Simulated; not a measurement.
# ZnS (F-43m): Lu_Zn, q = −1

Aim: the structure, spin and electronic states of Lu_Zn in ZnS (F-43m) with charge −1. The model is a cell of 54 host atoms with 1 Zn taken out and 1 Lu put in.

Program: an electronic-structure code. Level of theory: plane-wave PAW DFT, r2SCAN; relaxation and single points of a defect supercell at fixed charge in a uniform background. Results are calculated unless marked as measured.

### Step 1. Starting point

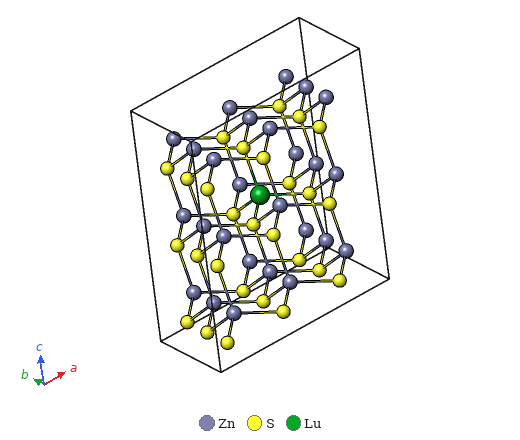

The cell as given, slightly off an axis (zinc blue, sulfur yellow, lutetium green).

The cell holds 54 atoms: 26 Zn, 27 S and 1 Lu. Its edges and angles: a = 11.435 Å, b = 11.435 Å, c = 11.435 Å, α = 60.0°, β = 60.0°, γ = 60.0°. It derives from ZnS (space group F-43m). Nearest the centre at fractional (0.667, 0.333, 0.667): Lu47 at 0.00 Å, S22 at 2.33 Å, S40 at 2.33 Å, S24 at 2.33 Å, S28 at 2.33 Å, Zn43 at 3.81 Å, Zn35 at 3.81 Å, Zn11 at 3.81 Å. The cell carries charge −1.

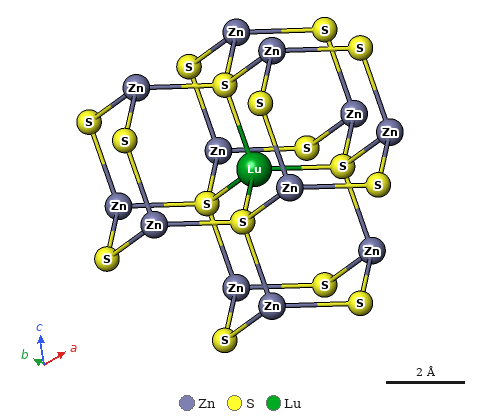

The atoms within 5 Å of the centre.

Screening for the image-charge correction: ε∞ = 6.09, ε0 = 9.21, computed on the host (DFPT, PBEsol, on the r2SCAN cell), and a cell off the functional's own equilibrium shifts the ionic part.

The cell's shortest repeat is 11.4 Å.

The run is spin-polarised, with the moment locked to 2 μB.

### Step 2. Geometry, r2SCAN

Each atom starts 0.05 Å or so off its site in a random direction: a symmetric start keeps its symmetry, and would miss off-centre moves and Jahn–Teller distortions. Forces are taken at one point at (¼, ¼, ¼). The cell holds 1 electron more than the neutral one, with a uniform background that keeps it neutral on the whole. The moment is locked at 2 μB to get this spin state; other moments, where tried, are runs of their own.

qm1_M2.relax/input.yaml reads:

```yaml
crystal:
  lattice:
    - [0.0, 8.08548368, 8.08548368]
    - [8.08548368, 0.0, 8.08548368]
    - [8.08548368, 8.08548368, 0.0]
  atoms:
    - { symbol: Zn, position: [0.0, 0.0, 0.0] }
    - { symbol: S, position: [0.25, 0.25, 0.25] }
    - { symbol: Zn, position: [0.0, 0.0, 0.33333333] }
    - { symbol: S, position: [0.25, 0.25, 0.58333333] }
    - { symbol: Zn, position: [0.0, 0.0, 0.66666667] }
    - { symbol: S, position: [0.25, 0.25, 0.91666667] }
    - { symbol: Zn, position: [0.0, 0.33333333, 0.0] }
    - { symbol: S, position: [0.25, 0.58333333, 0.25] }
    - { symbol: Zn, position: [0.0, 0.33333333, 0.33333333] }
    - { symbol: S, position: [0.25, 0.58333333, 0.58333333] }
    - { symbol: Zn, position: [0.0, 0.33333333, 0.66666667] }
    - { symbol: S, position: [0.25, 0.58333333, 0.91666667] }
    - { symbol: Zn, position: [0.0, 0.66666667, 0.0] }
    - { symbol: S, position: [0.25, 0.91666667, 0.25] }
    - { symbol: Zn, position: [0.0, 0.66666667, 0.33333333] }
    - { symbol: S, position: [0.25, 0.91666667, 0.58333333] }
    - { symbol: Zn, position: [0.0, 0.66666667, 0.66666667] }
    - { symbol: S, position: [0.25, 0.91666667, 0.91666667] }
    - { symbol: Zn, position: [0.33333333, 0.0, 0.0] }
    - { symbol: S, position: [0.58333333, 0.25, 0.25] }
    - { symbol: Zn, position: [0.33333333, 0.0, 0.33333333] }
    - { symbol: S, position: [0.58333333, 0.25, 0.58333333] }
    - { symbol: Zn, position: [0.33333333, 0.0, 0.66666667] }
    - { symbol: S, position: [0.58333333, 0.25, 0.91666667] }
    - { symbol: Zn, position: [0.33333333, 0.33333333, 0.0] }
    - { symbol: S, position: [0.58333333, 0.58333333, 0.25] }
    - { symbol: Zn, position: [0.33333333, 0.33333333, 0.33333333] }
    - { symbol: S, position: [0.58333333, 0.58333333, 0.58333333] }
    - { symbol: Zn, position: [0.33333333, 0.33333333, 0.66666667] }
    - { symbol: S, position: [0.58333333, 0.58333333, 0.91666667] }
    - { symbol: Zn, position: [0.33333333, 0.66666667, 0.0] }
    - { symbol: S, position: [0.58333333, 0.91666667, 0.25] }
    - { symbol: Zn, position: [0.33333333, 0.66666667, 0.33333333] }
    - { symbol: S, position: [0.58333333, 0.91666667, 0.58333333] }
    - { symbol: Zn, position: [0.33333333, 0.66666667, 0.66666667] }
    - { symbol: S, position: [0.58333333, 0.91666667, 0.91666667] }
    - { symbol: Zn, position: [0.66666667, 0.0, 0.0] }
    - { symbol: S, position: [0.91666667, 0.25, 0.25] }
    - { symbol: Zn, position: [0.66666667, 0.0, 0.33333333] }
    - { symbol: S, position: [0.91666667, 0.25, 0.58333333] }
    - { symbol: Zn, position: [0.66666667, 0.0, 0.66666667] }
    - { symbol: S, position: [0.91666667, 0.25, 0.91666667] }
    - { symbol: Zn, position: [0.66666667, 0.33333333, 0.0] }
    - { symbol: S, position: [0.91666667, 0.58333333, 0.25] }
    - { symbol: Zn, position: [0.66666667, 0.33333333, 0.33333333] }
    - { symbol: S, position: [0.91666667, 0.58333333, 0.58333333] }
    - { symbol: Lu, position: [0.66666667, 0.33333333, 0.66666667] }
    - { symbol: S, position: [0.91666667, 0.58333333, 0.91666667] }
    - { symbol: Zn, position: [0.66666667, 0.66666667, 0.0] }
    - { symbol: S, position: [0.91666667, 0.91666667, 0.25] }
    - { symbol: Zn, position: [0.66666667, 0.66666667, 0.33333333] }
    - { symbol: S, position: [0.91666667, 0.91666667, 0.58333333] }
    - { symbol: Zn, position: [0.66666667, 0.66666667, 0.66666667] }
    - { symbol: S, position: [0.91666667, 0.91666667, 0.91666667] }
  host:
    repeats: [3, 3, 3]
    atoms:
      - { symbol: Zn, position: [0.0, 0.0, 0.0] }
      - { symbol: S, position: [0.75, 0.75, 0.75] }
total_charge: -1
basis:
  ecutwfc: 500
  xc_grid: 2
hamiltonian:
  xc: r2scan
  pseudopotentials: { kind: paw, paw: { folder: soft_1 } }
kpoints:
  mp_grid: { grid: [1, 1, 1], shift: [0.25, 0.25, 0.25] }
magnetization:
  spin_polarized: true
  initial_magnetization: 2
  spin_locking: { lock_magnetization: hard }
scf:
  occupations: { method: fixed }
  max_iter: 60
output:
  forces: true
  charged_corrections:
    epsilon: 6.09
    static_epsilon: 9.21
    defect_position: [0.666667, 0.333333, 0.666667]
relax:
  f_tol: 0.02
  max_steps: 80
  random_displacement: { amplitude: 0.05, seed: 9300 }
checkpoint:
  write: "../qm1_M2.relax.run"
  compress: false
  write_wavefunctions: true
  write_every: 100000
```

The run is started by

```sh
> dft run input.yaml --threads 4 --pin off --max-ram 15073MiB --backend cpu --events-out ev --progress --plain --runs-dir out
```

Numbers of over 12 decimals in the logs are rounded to 6 here.

The log of the run:

```text
[... repeated set-up lines and file paths are left out, and long positions are rounded to six places ...]
Warning: This run holds its total moment fixed (magnetization.spin_locking.lock_magnetization: hard) and mixes its density by anderson or broyden (scf.mixing.algorithm, typed or taken by auto). [...]
Engine: dft, aarch64-unknown-linux-gnu
Pseudopotentials: kind: paw
Pseudopotential: Zn, paw, valence charge 12, recommended cutoff 500 eV (meta_gga), soft_1/Zn.paw
Pseudopotential: S, paw, valence charge 6, recommended cutoff 500 eV (meta_gga), soft_1/S.paw
Pseudopotential: Lu, paw, valence charge 25, recommended cutoff 500 eV (meta_gga), soft_1/Lu.paw
Functional definition: r2SCAN
  parameter k0 = 0.174
  parameter k1 = 0.065
  parameter a1 = 4.9479
  exchange = r2scan_x(k0 = k0, k1 = k1, a1 = a1)
  correlation = r2scan_c
Crystal: 54 atoms, lattice volume = 1057.178 Å³
Basis set: ecut = 500 eV, 26813 PW (Γ), exchange–correlation on 180×180×180 points (8 copies of the dense FFT grid, shifted against one another)
Bands: 305, of which v1, the nominal top of the filled ones, is band 250 counted from 1 (249 counted from 0)
Symmetry: 1 space group operations
k-points: 1
Non-local potential: Zn, projectors of the file, l = 0: 2, l = 1: 2, l = 2: 3, l = 3: 1
Non-local potential: S, projectors of the file, l = 0: 2, l = 1: 2, l = 2: 1
Non-local potential: Lu, projectors of the file, l = 0: 3, l = 1: 2, l = 2: 2, l = 3: 3
PAW form: soft (Blöchl's): semilocal exchange-correlation on the pseudo side does not see the compensation charge
PAW frozen core: Zn, regenerated for the run's functional (the file was generated under x = pbe(κ = 0.804, μ = 0.219515), c = pbe(β = 0.066725))
PAW frozen core: S, regenerated for the run's functional (the file was generated under x = pbe(κ = 0.804, μ = 0.219515), c = pbe(β = 0.066725))
PAW frozen core: Lu, regenerated for the run's functional (the file was generated under x = pbe(κ = 0.804, μ = 0.219515), c = pbe(β = 0.066725))
PAW one-centre angular grid: Zn, 590 points (default); XC on 160 Gauss nodes
PAW one-centre angular grid: S, 302 points (default); XC on 160 Gauss nodes
PAW one-centre angular grid: Lu, 974 points (default); XC on 160 Gauss nodes
Initial density: superposition of atomic densities (chi_scale 0.1, normalization cell, long waves kept (reshape's long-wave potential 0.18 eV rms))
Starting moments: Σ|m| = 2 μB on 54 of 54 sites
Initial wavefunctions: pseudopotential atomic-orbital guess
Functional: x = r2scan, c = r2scan; τ floored in thin density (d = 2e-4 eV/Å³)
SCF iter   1: F=—  HF=-125718.117353 eV  |F-HF|=—  |Δ(HF+E_count)|=         —  Δρ=2.86e-2 (↑2.86e-2 ↓2.63e-2)  dr2=6.55e1  dr2_τ=4.94e-1  dr2_m=3.46e-1  M=2.000 μB ∫|m|=2.064 μB  β_m=1.20  ethr=3.10e-3  ⟨swp⟩=6.0  Hψ=2206  notcnv=0  defer=102
preconditioner: auto → Resta (q_TF=auto, 2.408 Å⁻¹)  ε∞=5.8  [insulator: Δε(μ)=0.934 eV  Ē_g=11.559 eV  n_scr=258 (ndim 8)  ℏωp=25.3 eV  f_vac=0.000  ε∞_Penn≈5.8]
spin=Collinear: Resta preconditioning applied to the charge; magnetization (m = ρ↑ − ρ↓) channel mixes plain (no charge-response kernel on spin).
SCF iter   2: F=—  HF=-125710.543349 eV  |F-HF|=—  |Δ(HF+E_count)|=    7.57e0  Δρ=1.65e-2 (↑1.58e-2 ↓1.65e-2)  dr2=2.11e1  dr2_τ=5.53e-2  dr2_m=2.65e-2  M=2.000 μB ∫|m|=2.169 μB  β_m=1.20  ethr=3.10e-3  ⟨swp⟩=4.5  Hψ=1193  notcnv=0  defer=105  κ⁻¹=1.0e0(r=1)
SCF iter   3: F=—  HF=-125707.884018 eV  |F-HF|=—  |Δ(HF+E_count)|=    2.66e0  Δρ=7.78e-3 (↑7.78e-3 ↓7.26e-3)  dr2=1.72e0  dr2_τ=1.98e-2  dr2_m=1.04e-1  M=2.000 μB ∫|m|=2.207 μB  β_m=1.20  ethr=3.10e-3  ⟨swp⟩=4.5  Hψ=1452  notcnv=0  defer=106  κ⁻¹=5.9e-2(r=2)
SCF iter   4: F=—  HF=-125708.279681 eV  |F-HF|=—  |Δ(HF+E_count)|=   3.96e-1  Δρ=4.98e-3 (↑4.78e-3 ↓4.98e-3)  dr2=8.77e-1  dr2_τ=2.82e-3  dr2_m=6.47e-3  M=2.000 μB ∫|m|=2.110 μB  β_m=1.20  ethr=3.44e-4  ⟨swp⟩=4.5  Hψ=1187  notcnv=0  defer=106  κ⁻¹=1.0e-2(r=3)
SCF iter   5: F=—  HF=-125708.370843 eV  |F-HF|=—  |Δ(HF+E_count)|=   9.12e-2  Δρ=2.89e-3 (↑2.89e-3 ↓2.67e-3)  dr2=2.78e-1  dr2_τ=1.26e-3  dr2_m=4.69e-3  M=2.000 μB ∫|m|=2.098 μB  β_m=1.20  ethr=1.75e-4  ⟨swp⟩=3.5  Hψ=1020  notcnv=0  defer=106  κ⁻¹=4.5e-3(r=4)
SCF iter   6: F=—  HF=-125708.426080 eV  |F-HF|=—  |Δ(HF+E_count)|=   5.52e-2  Δρ=1.15e-3 (↑1.15e-3 ↓1.10e-3)  dr2=3.72e-2  dr2_τ=3.56e-4  dr2_m=1.08e-3  M=2.000 μB ∫|m|=2.109 μB  β_m=1.20  ethr=5.57e-5  ⟨swp⟩=3.0  Hψ=1177  notcnv=0  defer=106  κ⁻¹=8.4e-4(r=5)
SCF iter   7: F=—  HF=-125708.429536 eV  |F-HF|=—  |Δ(HF+E_count)|=   3.46e-3  Δρ=7.86e-4 (↑7.86e-4 ↓7.46e-4)  dr2=1.77e-2  dr2_τ=1.03e-4  dr2_m=1.06e-4  M=2.000 μB ∫|m|=2.108 μB  β_m=1.20  ethr=7.45e-6  ⟨swp⟩=3.5  Hψ=1017  notcnv=0  defer=106  κ⁻¹=1.4e-4(r=6)
SCF iter   8: F=—  HF=-125708.429793 eV  |F-HF|=—  |Δ(HF+E_count)|=   2.57e-4  Δρ=3.21e-4 (↑3.11e-4 ↓3.21e-4)  dr2=3.58e-3  dr2_τ=1.93e-5  dr2_m=3.50e-5  M=2.000 μB ∫|m|=2.107 μB  β_m=1.20  ethr=3.55e-6  ⟨swp⟩=3.0  Hψ=1016  notcnv=0  defer=106  κ⁻¹=3.3e-5(r=7)
SCF iter   9: F=—  HF=-125708.431366 eV  |F-HF|=—  |Δ(HF+E_count)|=   1.57e-3  Δρ=1.75e-4 (↑1.70e-4 ↓1.75e-4)  dr2=1.08e-3  dr2_τ=5.32e-6  dr2_m=1.09e-5  M=2.000 μB ∫|m|=2.105 μB  β_m=1.20  ethr=7.16e-7  ⟨swp⟩=2.0  Hψ=1114  notcnv=0  defer=106  κ⁻¹=9.2e-6(r=8)
SCF iter  10: F=—  HF=-125708.431744 eV  |F-HF|=—  |Δ(HF+E_count)|=   3.78e-4  Δρ=1.14e-4 (↑1.14e-4 ↓1.13e-4)  dr2=4.60e-4  dr2_τ=3.43e-6  dr2_m=2.88e-6  M=2.000 μB ∫|m|=2.105 μB  β_m=1.20  ethr=2.16e-7  ⟨swp⟩=2.5  Hψ=997  notcnv=0  defer=106  κ⁻¹=5.8e-6(r=8)
SCF iter  11: F=—  HF=-125708.431893 eV  |F-HF|=—  |Δ(HF+E_count)|=   1.49e-4  Δρ=5.75e-5 (↑5.31e-5 ↓5.75e-5)  dr2=1.16e-4  dr2_τ=6.39e-7  dr2_m=2.68e-6  M=2.000 μB ∫|m|=2.105 μB  β_m=1.20  ethr=9.19e-8  ⟨swp⟩=2.5  Hψ=997  notcnv=0  defer=106  κ⁻¹=7.6e-5(r=8)
SCF iter  12: F=—  HF=-125708.431919 eV  |F-HF|=—  |Δ(HF+E_count)|=   2.60e-5  Δρ=4.26e-5 (↑4.26e-5 ↓3.15e-5)  dr2=5.43e-5  dr2_τ=2.27e-7  dr2_m=1.28e-6  M=2.000 μB ∫|m|=2.105 μB  β_m=1.20  ethr=2.32e-8  ⟨swp⟩=2.5  Hψ=997  notcnv=0  defer=106  κ⁻¹=4.0e-5(r=8)
SCF iter  13: F=—  HF=-125708.431925 eV  |F-HF|=—  |Δ(HF+E_count)|=   6.26e-6  Δρ=3.45e-5 (↑3.45e-5 ↓2.72e-5)  dr2=3.77e-5  dr2_τ=9.88e-8  dr2_m=3.37e-7  M=2.000 μB ∫|m|=2.105 μB  β_m=1.20  ethr=1.09e-8  ⟨swp⟩=2.5  Hψ=1007  notcnv=0  defer=106  κ⁻¹=1.1e-5(r=8)
SCF iter  14: F=—  HF=-125708.431927 eV  |F-HF|=—  |Δ(HF+E_count)|=   1.34e-6  Δρ=2.23e-5 (↑2.23e-5 ↓2.11e-5)  dr2=1.88e-5  dr2_τ=6.79e-8  dr2_m=1.33e-7  M=2.000 μB ∫|m|=2.105 μB  β_m=1.20  ethr=7.54e-9  ⟨swp⟩=2.5  Hψ=1009  notcnv=0  defer=106  κ⁻¹=8.5e-5(r=8)
[...]
SCF iter   4: F=—  HF=-125710.204074 eV  |F-HF|=—  |Δ(HF+E_count)|=   4.15e-5  Δρ=2.51e-5 (↑2.30e-5 ↓2.51e-5)  dr2=1.77e-5  dr2_τ=8.11e-8  dr2_m=2.69e-7  M=2.000 μB ∫|m|=2.108 μB  β_m=1.20  ethr=2.79e-8  ⟨swp⟩=2.0  Hψ=1014  notcnv=0  defer=98  κ⁻¹=2.8e-3(r=3)
SCF iter   5: F=—  HF=-125710.204764 eV  |F-HF|=—  |Δ(HF+E_count)|=   6.91e-4  Δρ=1.47e-5 (↑1.47e-5 ↓1.42e-5)  dr2=8.13e-6  dr2_τ=2.46e-8  dr2_m=3.24e-8  M=2.000 μB ∫|m|=2.108 μB  β_m=1.20  ethr=3.53e-9  ⟨swp⟩=2.0  Hψ=796  notcnv=0  defer=96  κ⁻¹=1.6e-3(r=4)
SCF iter   6: F=—  HF=-125710.204766 eV  |F-HF|=—  |Δ(HF+E_count)|=   1.43e-6  Δρ=4.16e-6 (↑3.98e-6 ↓4.16e-6)  dr2=7.62e-7  dr2_τ=3.66e-9  dr2_m=1.79e-8  M=2.000 μB ∫|m|=2.108 μB  β_m=1.20  ethr=1.63e-9  ⟨swp⟩=2.0  Hψ=1014  notcnv=0  defer=96  κ⁻¹=2.0e-4(r=5)
SCF iter   7: F=—  HF=-125710.204766 eV  |F-HF|=—  |Δ(HF+E_count)|=   1.54e-7  Δρ=3.35e-6 (↑3.35e-6 ↓3.18e-6)  dr2=3.70e-7  dr2_τ=1.29e-9  dr2_m=1.17e-9  M=2.000 μB ∫|m|=2.108 μB  β_m=1.20  ethr=1.52e-10  ⟨swp⟩=2.0  Hψ=1012  notcnv=0  defer=96  κ⁻¹=4.9e-5(r=6)
SCF iter   8: F=—  HF=-125710.204766 eV  |F-HF|=—  |Δ(HF+E_count)|=   8.97e-8  Δρ=1.54e-6 (↑1.45e-6 ↓1.54e-6)  dr2=5.92e-8  dr2_τ=4.66e-10  dr2_m=1.34e-9  M=2.000 μB ∫|m|=2.108 μB  β_m=1.20  ethr=2.00e-11  ⟨swp⟩=3.5  Hψ=2633  notcnv=0  κ⁻¹=1.7e-5(r=7)
SCF iter   9: F=-125710.204766 eV  HF=-125710.204766 eV  |F-HF|=2.79e-9  |Δ(HF+E_count)|=   2.84e-8  Δρ=5.86e-7 (↑5.44e-7 ↓5.86e-7)  dr2=1.16e-8  dr2_τ=5.43e-11  dr2_m=7.59e-11  M=2.000 μB ∫|m|=2.108 μB  ethr=1.18e-11  ⟨swp⟩=4.5  Hψ=2120  notcnv=0
SCF 19 converged in 9 iterations: F = -125710.204766 eV  dr2 = 1.16e-8
relax step  19: F+E_penalty+E_count = -125710.20476614 eV  Δ(F+E_penalty+E_count) = -6.691e-4 eV  max|allowed force component| = 1.127e-2 eV/Å  Δτ_max = 0.0129 Å  (9 SCF iters, accepted)
NSCF: frozen V_eff on 1 k-points
the band table was solved once a step of the walk had ended and its energy, with any forces and stress, was formed, with the checks that follow a solve (2676 applications of the Hamiltonian). They found nothing against the state; [...]
iter 1 solved again at ethr=2.33e-12 eV; its pass at ethr=3.10e-3 eV (dr2=1.16e-8 eV) is discarded
SCF iter   1: F=—  HF=-125710.204766 eV  |F-HF|=—  |Δ(HF+E_count)|=         —  Δρ=5.86e-7 (↑5.44e-7 ↓5.86e-7)  dr2=1.16e-8  dr2_τ=5.43e-11  dr2_m=7.59e-11  M=2.000 μB ∫|m|=2.108 μB  β_m=1.20  ethr=2.33e-12  ⟨swp⟩=2.0  Hψ=2193  notcnv=0
SCF iter   2: F=-125710.204766 eV  HF=-125710.204766 eV  |F-HF|=2.07e-9  |Δ(HF+E_count)|=   2.07e-9  Δρ=4.23e-7 (↑4.17e-7 ↓4.23e-7)  dr2=7.25e-9  dr2_τ=2.50e-11  dr2_m=4.60e-12  M=2.000 μB ∫|m|=2.108 μB  ethr=2.32e-12  ⟨swp⟩=3.5  Hψ=1619  notcnv=0
SCF 20 converged in 2 iterations: F = -125710.204766 eV  dr2 = 7.25e-9
NSCF: frozen V_eff on 1 k-points
the band table was solved once a step of the walk had ended and its energy, with any forces and stress, was formed, with the checks that follow a solve (1938 applications of the Hamiltonian). They found nothing against the state; [...]
SCF converged after 2 iterations
Stability not checked: this state was not tested for a lower state beside it, because the mixer in use, unlike msr1, does not test its closes by its own steps (another_mixer; see scf.mixing.algorithm and scf.lower_state_search)
Magnetization: 2.0000 μB (251.0000 up, 249.0000 down)
Absolute magnetization: 2.1366 μB (∫|ρ↑−ρ↓|, with the PAW one-centre terms)
Spin contamination: 0.0036 ħ² per cell (⟨S²⟩ above its minimum at these occupations)
Per-site moments (μB) at R_I (Å): [(0.00834031, 0.953240), (0.00986904, 0.947134), (0.00843052, 0.956152), [... 51 left out ...]
Free energy (F): -125710.204766 eV
Harris-Foulkes:  -125710.204766 eV  (|F-HF|=2.07e-9)
Internal energy: -125710.204766 eV  (E = F + TS)
E sigma→0 (E₀):  -125710.204766 eV
Fermi energy:    9.035484 (↑ 9.085894, ↓ 5.793204) eV
--- Per-component energies (eV) ---
  E_band       = -81.939662
  E_kinetic    = 7109.742016
  E_local      = -67296.610004  (includes V_loc(G=0)·N_el)
  E_nonlocal   = 23094.135948
  E_hartree    = 26098.179019
  E_xc         = -4309.694689
  E_vxc        = -4052.277858  (∫ρ·V_xc dr)
  E_paw        = -73913.945574  (= ΣΔE_a)
  E_vpaw       = -11332.361550  (= ΣTr[D̂ρ^β])
  E_aug_tail   = 0.001835  (compensation charges beyond the density's cutoff)
  E_vtau       = 199.072621  (kinetic-family band-sum trace: ∫τ·v_τ [+ j·A + Jᵃ·Aᵃ] dr)
  E_ewald      = -36484.974683
  E_core_change = -7.038635  (= ΣΔE_core)
  E_smearing   = -0.000000  (= −TS)
  E_closure    = -0.000000  (closes the sum)
  E_deformation_potential = -12.251327  (in the stress; not in F)
  Σ components = -125710.204766   (vs F -125710.204766, Δ=0.00e0)
--- Forces (eV/Å), atoms counted from 1 ---
  atom   1  Zn    -0.00141019    -0.00246492    -0.00026595
  atom   2  S     -0.00038971     0.00090360    -0.00348163
  [... 8 atoms left out ...]
  atom  11  Zn    -0.00232578    -0.00250158    -0.00326043
  [... 10 atoms left out ...]
  atom  22  S     -0.00264244     0.00289976    -0.00055651
  [... 1 atom left out ...]
  atom  24  S     -0.00273560     0.00274442    -0.00318790
  atom  25  Zn     0.00056392    -0.00350961    -0.00241249
  [... 2 atoms left out ...]
  atom  28  S     -0.00402088     0.00332925    -0.00356077
  [... 6 atoms left out ...]
  atom  35  Zn    -0.00240989     0.00134503    -0.00131062
  [... 4 atoms left out ...]
  atom  40  S      0.00105816     0.00180969    -0.00381531
  [... 2 atoms left out ...]
  atom  43  Zn     0.00058772     0.00092736     0.00122490
  [... 3 atoms left out ...]
  atom  47  Lu     0.00011894     0.00113036     0.00228772
  [... 5 atoms left out ...]
  atom  53  Zn     0.00022562     0.00057785     0.00022304
  [... 1 atom left out ...]
  max |Σ_I F_I| component: 7.39e-4 eV/Å
--- Charged-cell corrections in eV (Makov–Payne, q = -1.000 e, ε = 9.210) ---
  F (periodic)     = -125710.204766  (uncorrected; the corrections below are reported, never added to it)
  E_corr1          = +0.221642  (monopole, q²α_M/2εL)
  F Makov-Payne    = -125709.983124  (F + E_corr1; no measured alignment; for a localised charge, not one spread in a band: unchecked)
  no potential alignment in this run, which stands beside a crystal: run the host's input off dft write-host-input, and read the two finished runs by dft place-levels (neither reads a slab, a wire or a sheet, whose cell leaves a vacuum)
--- Band table (eV) ---
  k-point 0 ↑: bands = ["-50.7053", "-20.8706", "-20.8308", "-20.7771", [... 297 left out ...] "12.9791", "13.0892", "13.1305", "13.1697"]
  k-point 0 ↓: bands = ["-50.6444", "-20.8318", "-20.7544", "-20.6148", [... 297 left out ...] "13.0268", "13.1379", "13.1752", "13.2239"]
--- Relaxed structure (19 steps of the walk, 16 accepted, 0 SCFs on fresh bases) ---
  F+E_penalty+E_count = -125710.20476614 eV   max|allowed force component| = 1.127e-2 eV/Å
  atoms:
    - { symbol: Zn, position: [0.001007, -0.000590, 0.001803] }
    - { symbol: S, position: [0.255687, 0.250197, 0.246314] }
    [... 8 atoms left out ...]
    - { symbol: Zn, position: [0.009849, 0.340973, 0.664964] }
    [... 10 atoms left out ...]
    - { symbol: S, position: [0.578466, 0.243359, 0.573360] }
    [... 1 atom left out ...]
    - { symbol: S, position: [0.577548, 0.242715, 0.939340] }
    - { symbol: Zn, position: [0.329428, 0.336335, 0.000436] }
    [... 2 atoms left out ...]
    - { symbol: S, position: [0.578955, 0.585472, 0.585229] }
    [... 6 atoms left out ...]
    - { symbol: Zn, position: [0.325728, 0.677090, 0.665517] }
    [... 4 atoms left out ...]
    - { symbol: S, position: [0.952714, 0.260203, 0.557798] }
    [... 2 atoms left out ...]
    - { symbol: Zn, position: [0.669619, 0.335256, 0.004123] }
    [... 3 atoms left out ...]
    - { symbol: Lu, position: [0.688408, 0.304716, 0.670566] }
    [... 5 atoms left out ...]
    - { symbol: Zn, position: [0.665876, 0.666937, 0.667283] }
    [... 1 atom left out ...]
```

The job ended after 26 min (4 threads of Arm Neoverse V2, shared host; peak memory 5.1 GiB).

(Part 1 of 2 ends here.)

[Logs are printed without paths, hosts, clocks, repeated set-up lines and the standing remarks that a program may print on its own settings, such as how far it seeks lower states.]

[Hosts, paths, dates, database ids (printed as entryN), source tags and the programs' standing remarks are cut or masked in the printed files.]

[A defect's name tells the site on which it was built; relaxed atoms can leave that site.]

[For some hosts the program warned that the k-mesh of the response run may be too coarse for force constants and the static dielectric constant; such warnings are not shown here.]
